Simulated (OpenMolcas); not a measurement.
## Multiconfigurational calculation for Tm³⁺

- system: Tm³⁺, among 7 point charges of −1.5 e at 2.38 Å, pentagonal bipyramid (D5h), axial distortion 1.18, whose field is part of the energies.
- method: state-averaged CASSCF, active space 12 electrons in the shell 4f, basis ANO-RCC-VTZP, DKH2 scalar Hamiltonian, spin-orbit coupling by RASSI with atomic mean-field integrals (OpenMolcas)

## Input
```
&GATEWAY
Coord
1

Tm 0.0 0.0 0.0
Basis=ANO-RCC-VTZP
Group=NoSym
NoMove
AngMom=0.0 0.0 0.0
AMFI
XField
7 Angstrom 0
2.380000 0.000000 0.000000 -1.500000
0.735460 2.263515 0.000000 -1.500000
-1.925460 1.398929 0.000000 -1.500000
-1.925460 -1.398929 0.000000 -1.500000
0.735460 -2.263515 0.000000 -1.500000
0.000000 0.000000 2.808400 -1.500000
0.000000 0.000000 -2.808400 -1.500000
&SEWARD
&RASSCF
FileOrb=start.orb
Symmetry=1
Spin=3
nActEl=12 0 0
Inactive=27
Ras2=7
CIRoot=21 21 1
SDav=21
CIMx=300
Iter=120 100
PrWF=0.3
OrbListing=Nothing
MaxOrb=0
>>> COPY $Project.JobIph JOB001
&RASSCF
FileOrb=start.orb
Symmetry=1
Spin=1
nActEl=12 0 0
Inactive=27
Ras2=7
CIRoot=28 28 1
SDav=28
CIMx=300
Iter=120 100
PrWF=0.3
OrbListing=Nothing
MaxOrb=0
CIOnly
>>> COPY $Project.JobIph JOB002
&RASSI
NrOfJobIphs=2 21 27
1 2 3 4 5 6 7 8 9 10 11 12 13 14 15 16 17 18 19 20 21
1 2 3 4 5 6 7 8 9 10 11 12 13 14 15 16 17 18 19 20 21 22 23 24 25 26 27
IphNames
JOB001
JOB002
EJob
SpinOrbit
DIPRint=1.0
SOCoupling=1000.0
Subsets=2
Property=9
'ANGMOM' 1 'ANGMOM' 2 'ANGMOM' 3 'MLTPL  1' 1 'MLTPL  1' 2 'MLTPL  1' 3
'AMFI' 1 'AMFI' 2 'AMFI' 3
SOProperty=3
'ANGMOM' 1 'ANGMOM' 2 'ANGMOM' 3
```

The file start.orb holds starting orbitals from an earlier step. A driver script formed the levels outside the program, from RASSI's spin-orbit matrix and the active-space energies, averaged over the components of each term or state.

Hardware: 1 CPU thread, shared host.

## The program's output (extracts)
```
--- SEWARD ---
Basis set label: TM.ANO-RCC...8S7P5D3F2G1H.

      Electronic valence basis set:
      ------------------
      Associated Effective Charge  69.000000 au
      Associated Actual Charge     69.000000 au
      Nuclear Model: Point charge

      Shell  nPrim  nBasis  Cartesian Spherical Contaminant
         s      25       8        X
         p      22       7        X
         d      15       5                 X
         f      11       3                 X
         g       4       2                 X
         h       2       1                 X
                  Relativistic Douglas-Kroll-Hess integrals:
                    - DKH order of Hamiltonian: 2
                    - DKH order of Properties : 0
                  Atomic mean-field integrals
--- RASSCF ---
Wave function specifications:
      -----------------------------

      Number of closed shell electrons          54
      Number of electrons in active shells      12
      Max number of holes in RAS1 space          0
      Max nr of electrons in RAS3 space          0
      Number of inactive orbitals               27
      Number of active orbitals                  7
      Number of secondary orbitals              70
      Spin quantum number                      1.0
      State symmetry                             1
Orbital specifications:
      -----------------------

      Symmetry species                           1
                                                 a
      Frozen orbitals                            0
      Inactive orbitals                         27
      Active orbitals                            7
      RAS1 orbitals                              0
      RAS2 orbitals                              7
      RAS3 orbitals                              0
      Secondary orbitals                        70
      Deleted orbitals                           0
      Number of basis functions                104
      Number of CSFs                            21
      Number of root(s) required                21
      Iter CI   SX   CI       RASSCF       Energy    max ROT     max BLB   max BLB  Level Ln srch  Step   QN
          iter iter root      energy       change     param      element    value   shift minimum  type update
 Nr of preliminary CI iterations:   1
      Total energies have been shifted. Add               -13000.00 au
        1   1   12    0  -559.86909930    0.00E+00  -7.38E-02   28  62 1  4.40E-01*  0.04   0.00    SX    NO
        2   1   15    0  -559.90161339   -3.25E-02*  7.21E-02   32  66 1 -4.35E-01*  0.07   0.00    SX    NO
        3   1   12    0  -559.85849013    4.31E-02*  7.58E-02   31  65 1  5.19E-01*  0.04   0.00    SX    NO
        4   1   14    0  -559.84443483    1.41E-02*  7.91E-02   32  66 1 -5.09E-01*  0.14   0.00    SX    NO
        5   1   12    0  -559.81732208    2.71E-02*  4.23E-02   32  66 1  5.71E-01*  0.06   0.49    SX   YES
        6   1   13    0  -560.05238528   -2.35E-01*  1.95E-03   29  70 1  3.56E-02*  0.00   0.94    QN   YES
        7   1   11    0  -560.05354059   -1.16E-03*  1.19E-03   29  63 1  7.95E-03*  0.00   0.91    QN   YES
        8   1   10    0  -560.05360279   -6.22E-05*  1.59E-04   27  43 1  8.99E-04*  0.00   0.99    QN   YES
        9   1    7    0  -560.05360408   -1.29E-06*  1.45E-05   15  37 1  1.70E-04*  0.00   1.00    QN   YES
       10   1    5    0  -560.05360409   -1.09E-08*  7.01E-06   15  37 1  1.05E-05   0.00   1.05    QN   YES
       11   1    4    0  -560.05360409   -1.35E-10  -2.63E-06   34  51 1  2.23E-06   0.00   1.02    QN   YES
      Convergence after 11 iterations
       12   1    4    0  -560.05360409    1.82E-11  -2.63E-06   15  37 1 -1.62E-06   0.00   1.02    QN   YES
      Natural orbitals and occupation numbers for root  1
      sym 1:   1.500000   1.500000   2.000000   2.000000   2.000000   1.500000   1.500000
      Natural orbitals and occupation numbers for root  2
      sym 1:   1.500000   1.500000   2.000000   2.000000   2.000000   1.500000   1.500000
      Natural orbitals and occupation numbers for root  3
      sym 1:   1.500000   2.000000   1.500000   2.000000   1.500000   2.000000   1.500000
::    RASSCF root number  1 Total energy: -13560.09388536
::    RASSCF root number  2 Total energy: -13560.09388535
::    RASSCF root number  3 Total energy: -13560.09219819
::    RASSCF root number  4 Total energy: -13560.09219819
::    RASSCF root number  5 Total energy: -13560.09033255
::    RASSCF root number  6 Total energy: -13560.09033255
::    RASSCF root number  7 Total energy: -13560.08870397
::    RASSCF root number  8 Total energy: -13560.08870397
::    RASSCF root number  9 Total energy: -13560.08760038
::    RASSCF root number 10 Total energy: -13560.08760038
::    RASSCF root number 11 Total energy: -13560.08721367
::    RASSCF root number 12 Total energy: -13560.05474811
::    RASSCF root number 13 Total energy: -13560.05440005
::    RASSCF root number 14 Total energy: -13560.05440005
::    RASSCF root number 15 Total energy: -13560.05357907
::    RASSCF root number 16 Total energy: -13560.05357907
::    RASSCF root number 17 Total energy: -13560.05187824
::    RASSCF root number 18 Total energy: -13560.05187824
::    RASSCF root number 19 Total energy: -13559.92403033
::    RASSCF root number 20 Total energy: -13559.91726911
::    RASSCF root number 21 Total energy: -13559.91726910
--- RASSCF ---
Wave function specifications:
      -----------------------------

      Number of closed shell electrons          54
      Number of electrons in active shells      12
      Max number of holes in RAS1 space          0
      Max nr of electrons in RAS3 space          0
      Number of inactive orbitals               27
      Number of active orbitals                  7
      Number of secondary orbitals              70
      Spin quantum number                      0.0
      State symmetry                             1
Orbital specifications:
      -----------------------

      Symmetry species                           1
                                                 a
      Frozen orbitals                            0
      Inactive orbitals                         27
      Active orbitals                            7
      RAS1 orbitals                              0
      RAS2 orbitals                              7
      RAS3 orbitals                              0
      Secondary orbitals                        70
      Deleted orbitals                           0
      Number of basis functions                104
      Number of CSFs                            28
      Number of root(s) required                28
      Iter CI   SX   CI       RASSCF       Energy    max ROT     max BLB   max BLB  Level Ln srch  Step   QN
          iter iter root      energy       change     param      element    value   shift minimum  type update
 Nr of preliminary CI iterations:   1
        1   1    0    0-13559.96771463    0.00E+00   0.00E+00   33  67 1 -7.79E-03*  0.00   0.00    SX    NO
      Natural orbitals and occupation numbers for root  1
      sym 1:   1.172050   1.913975   2.000000   1.172050   1.913975   1.913975   1.913975
      Natural orbitals and occupation numbers for root  2
      sym 1:   1.172050   1.913975   2.000000   1.172050   1.913975   1.913975   1.913975
      Natural orbitals and occupation numbers for root  3
      sym 1:   1.834987   2.000000   1.200023   1.964988   1.200029   1.964989   1.834984
::    RASSCF root number  1 Total energy: -13560.04936397
::    RASSCF root number  2 Total energy: -13560.04936397
::    RASSCF root number  3 Total energy: -13560.04883032
::    RASSCF root number  4 Total energy: -13560.04883032
::    RASSCF root number  5 Total energy: -13560.04879534
::    RASSCF root number  6 Total energy: -13560.04879534
::    RASSCF root number  7 Total energy: -13560.04801224
::    RASSCF root number  8 Total energy: -13560.04801224
::    RASSCF root number  9 Total energy: -13560.04765050
::    RASSCF root number 10 Total energy: -13559.96448333
::    RASSCF root number 11 Total energy: -13559.96223624
::    RASSCF root number 12 Total energy: -13559.96223624
::    RASSCF root number 13 Total energy: -13559.95868395
::    RASSCF root number 14 Total energy: -13559.95868395
::    RASSCF root number 15 Total energy: -13559.94219379
::    RASSCF root number 16 Total energy: -13559.94219379
::    RASSCF root number 17 Total energy: -13559.93753550
::    RASSCF root number 18 Total energy: -13559.93753510
::    RASSCF root number 19 Total energy: -13559.93423580
::    RASSCF root number 20 Total energy: -13559.93423580
::    RASSCF root number 21 Total energy: -13559.93199635
::    RASSCF root number 22 Total energy: -13559.93199635
::    RASSCF root number 23 Total energy: -13559.93056195
::    RASSCF root number 24 Total energy: -13559.93056195
::    RASSCF root number 25 Total energy: -13559.92976426
::    RASSCF root number 26 Total energy: -13559.92976426
::    RASSCF root number 27 Total energy: -13559.92950843
::    RASSCF root number 28 Total energy: -13559.70994833
--- RASSI ---
SPIN-FREE ENERGIES:
  (Shifted by EMIN (a.u.) =     -13560.0938853650)

 SF State       Relative EMIN(au)   Rel lowest level(eV)    D:o, cm**(-1)      L_eff

     1             0.0000000000        0.0000000000              0.0000         5.0
     2             0.0000000178        0.0000004852              0.0039         5.0
     3             0.0016871753        0.0459103775            370.2922         5.0
     4             0.0016871753        0.0459103775            370.2922         5.0
     5             0.0035528153        0.0966770299            779.7528         5.0
     6             0.0035528153        0.0966770299            779.7528         5.0
     7             0.0051813907        0.1409928242           1137.1838         5.0
     8             0.0051813907        0.1409928242           1137.1838         5.0
     9             0.0062849841        0.1710231298           1379.3946         5.0
    10             0.0062849848        0.1710231497           1379.3947         5.0
    11             0.0066716943        0.1815460496           1464.2676         5.0
    12             0.0391372546        1.0649789503           8589.6345         3.0
    13             0.0394853113        1.0744500560           8666.0241         3.0
    14             0.0394853113        1.0744500560           8666.0241         3.0
    15             0.0403062949        1.0967901583           8846.2092         3.0
    16             0.0403062949        1.0967901583           8846.2092         3.0
    17             0.0420071292        1.1430722167           9219.4992         3.0
    18             0.0420071292        1.1430722167           9219.4992         3.0
    22             0.0445213914        1.2114887764           9771.3160         4.0
    23             0.0445213914        1.2114887764           9771.3160         4.0
    24             0.0450550457        1.2260102510           9888.4395         4.0
    25             0.0450550457        1.2260102510           9888.4395         4.0
    26             0.0450900210        1.2269619761           9896.1157         4.0
    27             0.0450900210        1.2269619761           9896.1157         4.0
    28             0.0458731201        1.2482711896          10067.9861         4.0
    29             0.0458731201        1.2482711896          10067.9861         4.0
    30             0.0462348635        1.2581147274          10147.3796         4.0
    31             0.1294020364        3.5212087934          28400.4642         2.0
    32             0.1316491209        3.5823550782          28893.6423         2.0
    33             0.1316491216        3.5823550967          28893.6424         2.0
    34             0.1352014151        3.6790179285          29673.2807         2.0
    35             0.1352014151        3.6790179285          29673.2807         2.0
    36             0.1516915771        4.1277380947          33292.4530         6.0
    37             0.1516915771        4.1277380947          33292.4530         6.0
    38             0.1563498665        4.2544966074          34314.8293         6.0
    39             0.1563502654        4.2545074619          34314.9169         6.0
    40             0.1596495637        4.3442859423          35039.0291         6.0
    41             0.1596495637        4.3442859423          35039.0291         6.0
    42             0.1618890107        4.4052243987          35530.5309         6.0
    43             0.1618890107        4.4052243987          35530.5309         6.0
Eigenvalues of complex Hamiltonian:
   -----------------------------------
  (Shifted by EMIN (a.u.) =     -13560.0938853650)

 SO State       Relative EMIN(au)   Rel lowest level(eV)    D:o, cm**(-1)     J-value

     1            -0.0318079981        0.0000000000              0.0000         2.0
     2            -0.0318079981        0.0000000000              0.0000         2.0
     3            -0.0303777810        0.0389181906            313.8964         3.7
     4            -0.0303777753        0.0389183463            313.8976         3.7
     5            -0.0288247593        0.0811780644            654.7452         4.6
     6            -0.0288247593        0.0811780644            654.7452         4.6
     7            -0.0273736550        0.1206646228            973.2258         5.3
     8            -0.0273736550        0.1206646234            973.2258         5.3
     9            -0.0262004618        0.1525888359           1230.7120         5.7
    10            -0.0262004618        0.1525888356           1230.7120         5.7
    11            -0.0254405111        0.1732681479           1397.5019         5.9
    12            -0.0254405104        0.1732681673           1397.5020         5.9
    13            -0.0251779284        0.1804133877           1455.1321         6.0
    14             0.0026652431        0.9380646821           7566.0019         2.9
    15             0.0026652431        0.9380646812           7566.0019         2.9
    16             0.0027340911        0.9399381311           7581.1123         3.5
    17             0.0027340911        0.9399381307           7581.1123         3.5
    18             0.0029970832        0.9470945117           7638.8324         3.9
    19             0.0029970833        0.9470945126           7638.8324         3.9
    20             0.0031151468        0.9503071843           7664.7443         4.0
    21             0.0032584237        0.9542059477           7696.1900         1.7
    22             0.0032584237        0.9542059477           7696.1900         1.7
    23             0.0063800461        1.0391496200           8381.3069         1.8
    24             0.0063800607        1.0391500184           8381.3101         1.8
    25             0.0083900814        1.0938454689           8822.4587         3.2
    26             0.0083900814        1.0938454689           8822.4587         3.2
    27             0.0099386755        1.1359848588           9162.3358         4.1
    28             0.0099386754        1.1359848579           9162.3358         4.1
    29             0.0112165208        1.1707568017           9442.7904         4.6
    30             0.0112165208        1.1707568011           9442.7904         4.6
    31             0.0120854632        1.1944019282           9633.5012         4.9
    32             0.0120854638        1.1944019461           9633.5014         4.9
    33             0.0123984112        1.2029176792           9702.1854         5.0
    34             0.0309247731        1.7070456684          13768.2518         1.6
    35             0.0309247731        1.7070456684          13768.2518         1.6
    36             0.0318787067        1.7330035225          13977.6161         2.8
    37             0.0318787067        1.7330035243          13977.6161         2.8
    38             0.0329353011        1.7617549226          14209.5117         3.5
    39             0.0329353011        1.7617549224          14209.5117         3.5
    40             0.0336360628        1.7808236183          14363.3111         3.9
    41             0.0336360632        1.7808236300          14363.3112         3.9
Weights of the five most important spin-orbit-free states for each spin-orbit state.

 SO State  Total energy (au)           Spin-free states, spin, and weights
 -------------------------------------------------------------------------------------------------------
    1        -0.031808       1 1.0  0.4967    2 1.0  0.4967   37 0.0  0.0033   36 0.0  0.0033   41 0.0  0.0000
    2        -0.031808       1 1.0  0.4967    2 1.0  0.4967   36 0.0  0.0033   37 0.0  0.0033   41 0.0  0.0000
    3        -0.030378       4 1.0  0.4078    3 1.0  0.4078    1 1.0  0.1780   38 0.0  0.0064    2 1.0  0.0000
    4        -0.030378       3 1.0  0.4078    4 1.0  0.4078    2 1.0  0.1780   39 0.0  0.0064    1 1.0  0.0000
    5        -0.028825       5 1.0  0.3271    6 1.0  0.3271    4 1.0  0.1730    3 1.0  0.1499    2 1.0  0.0081
    6        -0.028825       5 1.0  0.3271    6 1.0  0.3271    3 1.0  0.1730    4 1.0  0.1499    2 1.0  0.0081
    7        -0.027374       5 1.0  0.4267    8 1.0  0.2580    7 1.0  0.2580    4 1.0  0.0244    3 1.0  0.0244
    8        -0.027374       6 1.0  0.4267    7 1.0  0.2580    8 1.0  0.2580    3 1.0  0.0244    4 1.0  0.0244
    9        -0.026200       8 1.0  0.4960    9 1.0  0.2003   10 1.0  0.2003    6 1.0  0.0477    5 1.0  0.0477
   10        -0.026200       7 1.0  0.4960    9 1.0  0.2003   10 1.0  0.2003    5 1.0  0.0477    6 1.0  0.0477
   11        -0.025441       9 1.0  0.5347   11 1.0  0.3044    7 1.0  0.0770    8 1.0  0.0770   46 0.0  0.0061
   12        -0.025441      10 1.0  0.5347   11 1.0  0.3044    8 1.0  0.0770    7 1.0  0.0770   47 0.0  0.0061
```

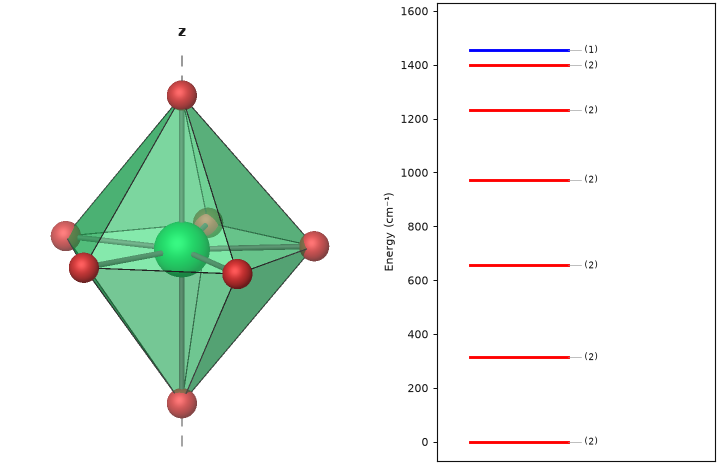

*Tm³⁺ (4f¹²) among 7 point charges of −1.5 e at 2.38 Å, arranged as: pentagonal bipyramid (D5h), axial distortion 1.18, with its levels. Labels give the representation in O, Td, D4 or D3 as the site allows (double group for half-integer spin) where it could be assigned and, in brackets, the degeneracy; spin-free states, where drawn, share the zero of the spin-orbit levels.*

The ground level is doubly degenerate, 99 % from states of spin multiplicity 3 (of the 28 states of multiplicity 1, 27 enter the spin-orbit step), effective J = 6.00, with |mJ| = 6 the largest share (100 %). Its principal g values are 0.00, 0.00 and 13.99, easy-axis. The next level lies at 314 cm⁻¹. The lowest J multiplet spreads over 1,460 cm⁻¹.

## Summary

```
                                 quantity                 value
                                  outcome             converged
      energy of the lowest spin-free term  −13560.09389 hartree
    energy of the lowest spin-orbit level  −13560.12569 hartree
largest spread among components of a term              0.1 cm⁻¹
                                wall time                  22 s
```

## Remarks

Without dynamic correlation the splittings between terms come out too large, often by 20 to 50 %. Limits: point charges have no covalency.
